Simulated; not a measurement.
# A sum rule for K₂S

K₂S in the cubic space group Fm3̄m, a = 7.391 Å. The response was computed with PBE, for independent particles, on a mesh of 8 × 8 × 8 k-points, with Gaussian lines of 0.17 eV full width.

All transitions between bands add to the electrons' share of the dielectric constant, ε∞, each weighted by the inverse of its energy.

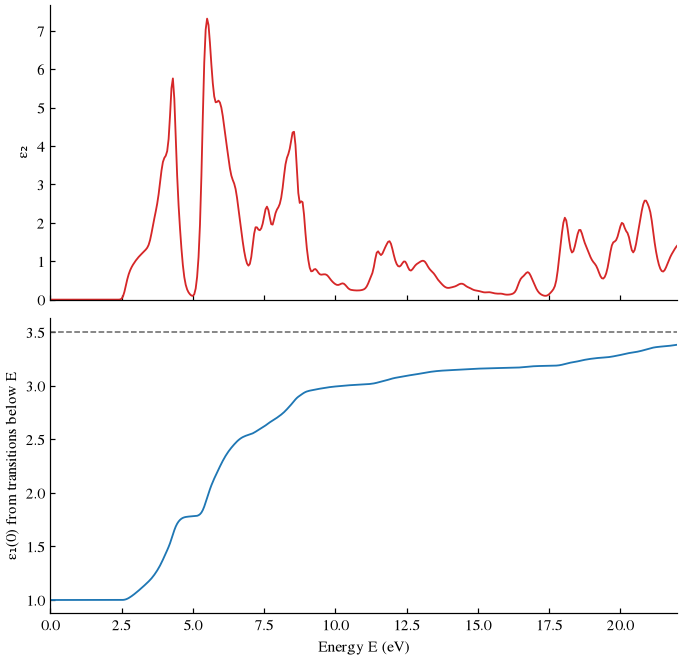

The lower curve adds up the transitions by ε₁(0) = 1 + (2/π) ∫ ε₂(E)/E dE, from zero to the energy on the axis. The dashed line marks where the run's own curve of ε₁ starts, 3.50. Half of what exceeds 1 is reached at 6.0 eV; transitions above 8 eV add 0.79. The integral ends at 3.38, so a small part comes from transitions beyond the plot. Weighted with E instead of 1/E, the same integral counts electrons: up to 22 eV it comes to 13.1 electrons for each K₂S.

Local fields, left out here, as a rule lower ε∞. Excitons are missing, so measured absorption is stronger near its onset. Since PBE tends to underestimate gaps, a measured ε∞ is probably lower.

Run time: 10 s on 4 threads of Arm Neoverse V1, shared host (SCF and optical response, PBE, K2S, 3 atoms, k-mesh 5×5×5, cutoff 420 eV, dense mesh 8×8×8).
